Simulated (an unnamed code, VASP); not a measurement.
# SnO (Romarchite) in two plane-wave programs

Wanted: the spread between two codes on one cell, functional and k mesh. The cell comes out of the VASP series on this material, whose earlier steps may have relaxed, scaled or displaced it; both programs get it as it stands.

Main program and level: unnamed code; plane waves, with VASP 6.6.1 beside it; single point at LDA.

## 1. The structure

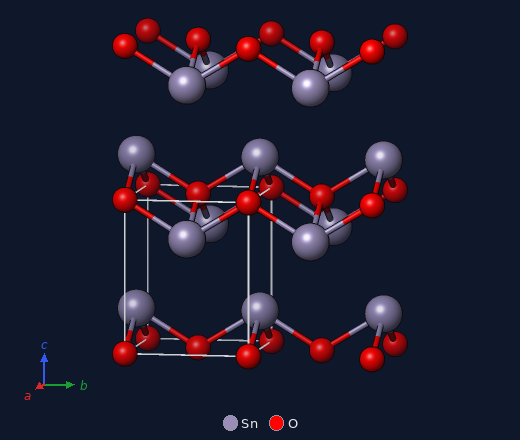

Start, viewed slightly off an axis; tin purple, oxygen red. 1×2×2 cells are drawn. Some periodic images of atoms are drawn too.

As a file:

```
Sn O
1.0
     3.77247    0.00000    0.00000
     0.00000    3.77247    0.00000
     0.00000    0.00000    4.65247
Sn O
2 2
Cartesian
  1.8862 0.0000 1.1470
  0.0000 1.8862 3.5055
  0.0000 0.0000 0.0000
  1.8862 1.8862 0.0000
```

## 2. VASP: single point, LDA

A single point gives forces, pressure and levels at one fixed geometry, so differences don't come from the geometry; what else differs is listed under the comparison.

Lines of VASP's logs that name or quote its potential files are left out.

The input, INCAR:

```
SYSTEM = SnO
PREC = Accurate
ENCUT = 520
EDIFF = 1E-06
NELM = 100
ISMEAR = 0
SIGMA = 0.05
LREAL = .FALSE.
ALGO = Normal
GGA = CA
NBANDS = 26
LORBIT = 11
LWAVE = .FALSE.
LCHARG = .TRUE.
ISIF = 2
LELF = .TRUE.
LVHAR = .TRUE.
```

The input, POSCAR:

```
SnO
1.0
    3.7724746816      0.0000000000      0.0000000000
    0.0000000000      3.7724746816      0.0000000000
    0.0000000000      0.0000000000      4.6524693012
Sn O
2 2
Direct
    0.5000000000      0.0000000000      0.2465354124
    0.0000000000      0.5000000000      0.7534645876
    0.0000000000      0.0000000000      0.0000000000
    0.5000000000      0.5000000000      0.0000000000
```

The input, KPOINTS:

```
Automatic mesh
0
Gamma
5 5 4
0 0 0
```

The projector-augmented-wave data sets are Sn_d and O (LDA family, release 64).

Command:

```sh
$ mpirun -np 4 vasp_std
```

Numbers of over 12 decimals in the logs are rounded to 6 here.

The log of the run:

```text
[banner, memory and clock lines left out]
running    4 mpi-ranks, on    1 nodes
 distrk:  each k-point on    4 cores,    1 groups
 distr:  one band on    1 cores,    4 groups

 POSCAR found type information on POSCAR SnO
 POSCAR found :  2 types and       4 ions
 LDA part: xc-table for (Slater(with rela. corr.)+CA(PZ))
 , standard interpolation
|                                                                             |
|           W    W    AA    RRRRR   N    N  II  N    N   GGGG   !!!           |
|           W    W   A  A   R    R  NN   N  II  NN   N  G    G  !!!           |
|           W    W  A    A  R    R  N N  N  II  N N  N  G       !!!           |
|           W WW W  AAAAAA  RRRRR   N  N N  II  N  N N  G  GGG   !            |
|           WW  WW  A    A  R   R   N   NN  II  N   NN  G    G                |
|           W    W  A    A  R    R  N    N  II  N    N   GGGG   !!!           |
|                                                                             |
|     The number of bands has been changed from the values supplied in        |
|     The orbitals not found in the WAVECAR file will be initialized with     |
|     random numbers, which is usually adequate. For correlated               |
|     calculations, however, you should redo the groundstate calculation.     |
|     I found NBANDS = 26. Now, NBANDS = 28.                                  |
|                                                                             |

 POSCAR, INCAR and KPOINTS ok, starting setup
 FFT: planning ... GRIDC
 FFT: planning ... GRID_SOFT
 FFT: planning ... GRID
 WAVECAR not read
 entering main loop
       N       E                     dE             d eps       ncg     rms          rms(c)
DAV:   1     0.412118885280E+03    0.41212E+03   -0.19860E+04  1044   0.224E+03
DAV:   2     0.320174227425E+02   -0.38010E+03   -0.36308E+03  1044   0.534E+02
DAV:   3    -0.264805179722E+02   -0.58498E+02   -0.56982E+02  1160   0.179E+02
DAV:   4    -0.292038032920E+02   -0.27233E+01   -0.27106E+01  1152   0.412E+01
DAV:   5    -0.292684532948E+02   -0.64650E-01   -0.64644E-01  1140   0.689E+00    0.114E+01
DAV:   6    -0.258277058144E+02    0.34407E+01   -0.15500E+01  1628   0.450E+01    0.502E+00
DAV:   7    -0.257801210771E+02    0.47585E-01   -0.19227E+00  1192   0.853E+00    0.242E+00
DAV:   8    -0.257397170545E+02    0.40404E-01   -0.30846E-01  1324   0.368E+00    0.767E-01
DAV:   9    -0.257264140864E+02    0.13303E-01   -0.43444E-02  1616   0.225E+00    0.205E-01
DAV:  10    -0.257270227371E+02   -0.60865E-03   -0.56888E-03  1432   0.676E-01    0.116E-01
DAV:  11    -0.257267538793E+02    0.26886E-03   -0.11219E-03  1548   0.329E-01    0.168E-02
DAV:  12    -0.257267703868E+02   -0.16507E-04   -0.18369E-04  1052   0.754E-02    0.198E-02
DAV:  13    -0.257267679526E+02    0.24341E-05   -0.99001E-06  1352   0.261E-02    0.424E-03
DAV:  14    -0.257267678905E+02    0.62148E-07   -0.71642E-07   524   0.582E-03
   1 F= -.25726768E+02 E0= -.25726766E+02  d E =-.297324E-05
```

Parts of OUTCAR (step 2):

```text
ion  position               nearest neighbor table
   1  0.500  0.000  0.247-   3 2.21   4 2.21   4 2.21   3 2.21   2 3.52   2 3.52   2 3.52   2 3.52
                             2 3.56   2 3.56   2 3.56   2 3.56
   2  0.000  0.500  0.753-   3 2.21   4 2.21   3 2.21   4 2.21   1 3.52   1 3.52   1 3.52   1 3.52
                             1 3.56   1 3.56   1 3.56   1 3.56
   3  0.000  0.000  0.000-   1 2.21   2 2.21   2 2.21   1 2.21
   4  0.500  0.500  0.000-   1 2.21   2 2.21   1 2.21   2 2.21

  LATTYP: Found a simple tetragonal cell.
 ALAT       =     3.7724746816
 C/A-ratio  =     1.2332672036

 Subroutine GETGRP returns: Found 16 space group operations
 (whereof  8 operations were pure point group operations)

The static configuration has the point symmetry D_2d.
 The point group associated with its full space group is D_4h.

 Found     18 irreducible k-points:

   k-points           NKPTS =     18   k-points in BZ     NKDIM =     18   number of bands    NBANDS=     28

   dimension x,y,z NGX =    28 NGY =   28 NGZ =   36
   dimension x,y,z NGXF=    56 NGYF=   56 NGZF=   72

   ENCUT  =  520.0 eV  38.22 Ry    6.18 a.u.   7.01  7.01  8.65*2*pi/ulx,y,z

   NELECT =      40.0000    total number of electrons

 k-points in reciprocal lattice and weights: Automatic mesh
   0.00000000  0.00000000  0.00000000       0.010
   0.20000000  0.00000000  0.00000000       0.040
   0.40000000  0.00000000  0.00000000       0.040
   0.20000000  0.20000000  0.00000000       0.040
   0.40000000  0.20000000  0.00000000       0.080
   0.40000000  0.40000000  0.00000000       0.040
   0.00000000  0.00000000  0.25000000       0.020
   0.20000000  0.00000000  0.25000000       0.080
   0.40000000  0.00000000  0.25000000       0.080
[...]
0.40000000  0.20000000  0.50000000       0.080
   0.40000000  0.40000000  0.50000000       0.040

 average (electrostatic) potential at core
       1 -99.2145       2 -99.2145       3 -69.4589       4 -69.4589

 E-fermi :   7.6744

 k-point     1 :       0.0000    0.0000    0.0000
  band No.  band energies     occupation
    ...
     16       1.0134      2.00000
     17       3.9498      2.00000
     18       4.2625      2.00000
     19       4.2625      2.00000
     20       7.5594      1.99886
     21       9.8464      0.00000
     22      12.0620      0.00000
     23      12.0620      0.00000
     24      12.2362      0.00000
     25      13.4250      0.00000
    ...

 k-point     2 :       0.2000    0.0000    0.0000
  band No.  band energies     occupation
    ...
     16       1.2850      2.00000
     17       3.4180      2.00000
     18       3.8997      2.00000
     19       3.9470      2.00000
     20       7.3704      2.00000
     21      10.3950      0.00000
     22      10.8454      0.00000
     23      12.3219      0.00000
     24      12.7430      0.00000
     25      12.9101      0.00000
    ...

 k-point     3 :       0.4000    0.0000    0.0000
  band No.  band energies     occupation
    ...
     16       2.0256      2.00000
     17       2.7814      2.00000
     18       3.0160      2.00000
     19       3.9947      2.00000
     20       5.5915      2.00000
     21      10.6054      0.00000
     22      11.2264      0.00000
     23      13.0136      0.00000
     24      13.2909      0.00000
     25      13.6740      0.00000
    ...

  Total        0.0080554      0.0080554      0.0005922      0.0000000      0.0000000      0.0000000
  in kB        0.1949231      0.1949231      0.0143293      0.0000000      0.0000000      0.0000000
  external PRESSURE =       0.1347252 kB  Pullay stress =       0.0000000 kB

  energy-cutoff  :      520.00
  volume of cell :       66.21
      direct lattice vectors                 reciprocal lattice vectors
     3.772474682  0.000000000  0.000000000     0.265077988  0.000000000  0.000000000
     0.000000000  3.772474682  0.000000000     0.000000000  0.265077988  0.000000000
     0.000000000  0.000000000  4.652469301     0.000000000  0.000000000  0.214939624

 POSITION                                       TOTAL-FORCE (eV/Angst)
 -----------------------------------------------------------------------------------
      1.88624      0.00000      1.14700        -0.000000      0.000000     -0.001536
      0.00000      1.88624      3.50547         0.000000      0.000000      0.001536
      0.00000      0.00000      0.00000         0.000000     -0.000000      0.000000
      1.88624      1.88624      0.00000         0.000000      0.000000      0.000000
 -----------------------------------------------------------------------------------
    total drift:                                0.000000      0.000000     -0.000000

  FREE ENERGIE OF THE ION-ELECTRON SYSTEM (eV)
  ---------------------------------------------------
  free  energy   TOTEN  =       -25.7267678905 eV

  energy  without entropy=      -25.7267649172  energy(sigma->0) =      -25.72676640

 total charge
# of ion       s       p       d       tot
------------------------------------------
    1        1.257   0.838  10.090  12.186
    2        1.257   0.838  10.090  12.186
    3        1.566   3.430   0.000   4.996
    4        1.566   3.430   0.000   4.996
--------------------------------------------------
tot          5.646   8.537  20.181  34.364

[... 3 further parts left out ...]
```

The run ends at a pressure of 0.01 GPa, with forces up to 0.0015 eV/Å.

## 3. The unnamed code: single point, LDA

The unnamed code runs on its default PAW (the set named soft_2) files.

The same cell, functional (in two slightly different forms), mesh and smearing now go to the unnamed code, which takes its cutoff from its data sets.

The input, input.yaml:

```yaml
crystal:
  lattice:
    - [3.7724746816, 0.0, 0.0]
    - [0.0, 3.7724746816, 0.0]
    - [0.0, 0.0, 4.6524693012]
  atoms:
    - { symbol: Sn, position: [0.5, 0.0, 0.2465354124] }
    - { symbol: Sn, position: [0.0, 0.5, 0.7534645876] }
    - { symbol: O, position: [0.0, 0.0, 0.0] }
    - { symbol: O, position: [0.5, 0.5, 0.0] }
hamiltonian:
  xc: lda
  pseudopotentials: { kind: paw }
kpoints:
  mp_grid: { grid: [5, 5, 4] }
scf:
  occupations: { method: gaussian, width: 0.05 }
  n_extra_bands: 5
output:
  forces: true
  stress: true
  eigenvalues: true
  write_density: true
  write_potential: true
  elf: true
  volumetric_format: npy
```

Command:

```sh
$ dft run input.yaml --threads 2 --pin off --max-ram 4608MiB --backend cpu --events-out ev --progress --plain --runs-dir out
```

The log of the run:

```text
scf.n_extra_bands = 5 over 20 filled bands (N_el = 40.0): the run solves 25 bands
Engine: dft, aarch64-unknown-linux-gnu
Pseudopotentials: kind: paw
Pseudopotential: Sn, paw, valence charge 14, recommended cutoff 420 eV (normal), Sn.paw
Pseudopotential: O, paw, valence charge 6, recommended cutoff 420 eV (normal), O.paw
Functional definition: SPW92
  exchange = slater_x
  correlation = pw_c
Crystal: 4 atoms, lattice volume = 66.212 Å³
Basis set: ecut = 420 eV, 1279 PW (Γ)
Bands: 25, of which v1, the nominal top of the filled ones, is band 20 counted from 1 (19 counted from 0)
Symmetry: 16 space group operations
Space group: P4/nmm (ITA 129), of the structure as read, at distance tolerance 4.0e-5 Å
k-points: 18 of 100
Non-local potential: Sn, projectors of the file, l = 0: 2, l = 1: 2, l = 2: 2, l = 3: 2
Non-local potential: O, projectors of the file, l = 0: 2, l = 1: 2, l = 2: 1
PAW form: soft (Blöchl's): semilocal exchange-correlation on the pseudo side does not see the compensation charge
PAW frozen core: Sn, regenerated for the run's functional, and the local potential with it (the file was generated under x = pbe(κ = 0.804, μ = 0.219515), c = pbe(β = 0.066725))
PAW frozen core: O, regenerated for the run's functional, and the local potential with it (the file was generated under x = pbe(κ = 0.804, μ = 0.219515), c = pbe(β = 0.066725))
PAW one-centre angular grid: Sn, 590 points (default); XC on 64 Gauss nodes
PAW one-centre angular grid: O, 110 points (default); XC on 64 Gauss nodes
Initial density: superposition of atomic densities (neutral atoms: chi_scale 0, normalization atom), corrected by the library's trained network
Initial wavefunctions: pseudopotential atomic-orbital guess
Functional: x = slater, c = lda
SCF iter   1: F=—  HF=-12869.852298 eV  |F-HF|=—  |Δ(HF+E_count)|=         —  Δρ=1.55e-2  dr2=1.29e-1  ethr=1.77e-3  ⟨swp⟩=6.1  Hψ=2044  notcnv=0
preconditioner: auto → Resta (q_TF=auto, 2.508 Å⁻¹)  ε∞=3.4  [insulator: Δε(μ)=0.216 eV  Ē_g=18.656 eV  σ=0.050 eV  W_gap=1.00  n_scr=18 (ndim 8)  ℏωp=28.9 eV  f_vac=0.009  D(μ)=0.01/eV (n_scr^D=0)  ε∞_Penn≈3.4]
SCF iter   2: F=—  HF=-12869.821685 eV  |F-HF|=—  |Δ(HF+E_count)|=   3.06e-2  Δρ=5.10e-3  dr2=1.44e-2  ethr=3.22e-4  ⟨swp⟩=2.9  Hψ=817  notcnv=0  defer=17
SCF iter   3: F=—  HF=-12869.817822 eV  |F-HF|=—  |Δ(HF+E_count)|=   3.86e-3  Δρ=1.06e-3  dr2=4.69e-4  ethr=3.59e-5  ⟨swp⟩=2.1  Hψ=617  notcnv=0  defer=17
SCF iter   4: F=—  HF=-12869.817714 eV  |F-HF|=—  |Δ(HF+E_count)|=   1.08e-4  Δρ=1.27e-4  dr2=1.19e-5  ethr=1.17e-6  ⟨swp⟩=2.4  Hψ=611  notcnv=0  defer=17
SCF iter   5: F=—  HF=-12869.817711 eV  |F-HF|=—  |Δ(HF+E_count)|=   2.33e-6  Δρ=3.16e-5  dr2=9.50e-7  ethr=2.97e-8  ⟨swp⟩=2.7  Hψ=798  notcnv=0  defer=17
SCF iter   6: F=-12869.817711 eV  HF=-12869.817711 eV  |F-HF|=7.67e-8  |Δ(HF+E_count)|=   5.18e-8  Δρ=1.00e-5  dr2=7.53e-8  ethr=2.50e-10  ⟨swp⟩=14.1  Hψ=3557  notcnv=0
SCF 1 converged in 6 iterations: F = -12869.817711 eV  dr2 = 7.53e-8
  greatest PAW one-centre occupation: 0.995 electrons in one spin orbital (limit 2), on the Sn atom at site 1 (counted from 0), in its partial waves of l = 2
SCF converged after 6 iterations
Free energy (F): -12869.817711 eV
Harris-Foulkes:  -12869.817711 eV  (|F-HF|=7.67e-8)
Internal energy: -12869.817710 eV  (E = F + TS)
E sigma→0 (E₀):  -12869.817710 eV
Entropy (-TS):   -0.000002 eV (-0.000 meV/atom)
Fermi energy:    10.564925 eV
--- Per-component energies (eV) ---
  E_band       = -166.147369
  E_kinetic    = 725.950980
  E_local      = -2502.665491  (includes V_loc(G=0)·N_el)
  E_nonlocal   = 44.884301
  E_hartree    = 1367.376129
  E_xc         = -903.691622
  E_vxc        = -384.563214  (∫ρ·V_xc dr)
  E_paw        = -8284.647437  (= ΣΔE_a)
  E_vpaw       = -784.525113  (= ΣTr[D̂ρ^β])
  E_aug_tail   = 0.004959  (compensation charges beyond the density's cutoff)
  E_ewald      = -3318.073169
  E_core_change = 1.043639  (= ΣΔE_core)
  E_smearing   = -0.000002  (= −TS)
  E_closure    = 0.000000  (closes the sum)
  Σ components = -12869.817711   (vs F -12869.817711, Δ=0.00e0)
--- Forces (eV/Å), atoms counted from 1 ---
  atom   1  Sn     0.00000000     0.00000000    -0.11162542
  atom   2  Sn     0.00000000     0.00000000     0.11162542
  atom   3  O      0.00000000     0.00000000     0.00000000
  atom   4  O      0.00000000     0.00000000     0.00000000
  max |Σ_I F_I| component: 0.00e0 eV/Å
--- Stress (GPa, compression-positive) ---
       -0.321682       0.000000       0.000000
        0.000000      -0.321682       0.000000
        0.000000       0.000000      -0.361820
  P = ⅓ Tr σ = -0.3351 GPa (-3.351 kbar)
--- Band table (eV; the first three rows and the last of 18) ---
  k-point 0: bands = [... 16 lower, 6.8665, 7.1834, 7.1834, 10.4427, 12.7692, 14.9535, 14.9535, 15.1561, ... 1 higher]
  k-point 1: bands = [... 16 lower, 6.8195, 7.1743, 7.1743, 9.9668, 12.0907, 13.7439, 13.7439, 14.7990, ... 1 higher]
  k-point 2: bands = [... 16 lower, 7.1638, 7.1638, 7.6381, 8.1891, 12.0429, 13.0911, 13.0911, 14.0001, ... 1 higher]
  k-point 17: bands = [... 16 lower, 7.3995, 7.6769, 7.8163, 7.8733, 12.7558, 13.1223, 13.8308, 15.2409, ... 1 higher]
```

Elapsed: 3 s, on 2 threads of Arm Neoverse N1, shared host; peak memory 0.32 GiB; 5.3 s of CPU time.

Reading the cycles: dr2 is the Hartree energy of the density residual (eV), the measure of convergence; HF is the Harris–Foulkes estimate of the energy, which meets the free energy F at convergence.

The run ends at a pressure of -0.34 GPa, with forces up to 0.11 eV/Å.

## 4. Comparison

Known differences besides the PAW data sets themselves: the two LDA forms differ slightly; the cutoff is 420 eV in the unnamed code and 520 eV in VASP; the unnamed code makes its cores anew for this functional, VASP keeps those of its LDA data sets. Total energies have different zeros and are not compared.

Both answers:

| quantity | unnamed code | VASP | difference |
| --- | --- | --- | --- |
| pressure (GPa) | -0.34 | 0.01 | -0.35 |
| gap on the k mesh (eV) | 0.257 | 0.243 | +0.014 |

At this near-relaxed geometry the largest component of a force difference is 110 meV/Å. The unnamed code's pressure holds a Pulay correction of 0.66 GPa; VASP's holds none.

## 5. Looking for the cause

The difference is large enough to ask for its cause, so further runs change the set-up of one program at a time, as the table lists.

| run | r.m.s. force difference (meV/Å) |
| --- | --- |
| as above | 45 |
| cores kept as stored, as VASP does, whose cores stay as stored | 43 |
| unnamed code's all-electron LAPW method | 45 |
| unnamed code's larger PAW set (cutoff 900 eV) | 45 |
| norm-conserving potentials (cutoff 1143 eV) | 27 |

Wall times of the further runs, in the table's order: the unnamed code 2 s, the unnamed code 26 s, the unnamed code 8.7 s and the unnamed code 6.6 s, on 2 threads of Arm Neoverse N1, shared host.

## 6. What came out

| Item | Value |
| --- | --- |
| r.m.s. force difference (single point, LDA) | 45 meV/Å |

**Reading.** The r.m.s. force difference is 45 meV/Å (single point, LDA), beyond the 12 meV/Å picked in this series as the mark of a large difference. For single point, LDA: norm-conserving potentials (cutoff 1143 eV) cuts the r.m.s. force difference from 45 to 27 meV/Å; whether that points to the cause isn't shown, since only the unnamed code's side was varied. The all-electron run, which needs no data set, lies 45 meV/Å from VASP, against 45 for the unnamed code's PAW result. How closely two codes agree says nothing of how well the functional describes the real material.

[Lines on the potential files, build, host, timing and source positions are cut from VASP's logs without a mark.]

[Logs are printed without paths, hosts, clocks, repeated set-up lines and the standing remarks that a program may print on its own settings, such as how far it seeks lower states.]

[Hosts, paths, dates, database ids (printed as entryN), source tags and the programs' standing remarks are cut or masked in the printed files.]
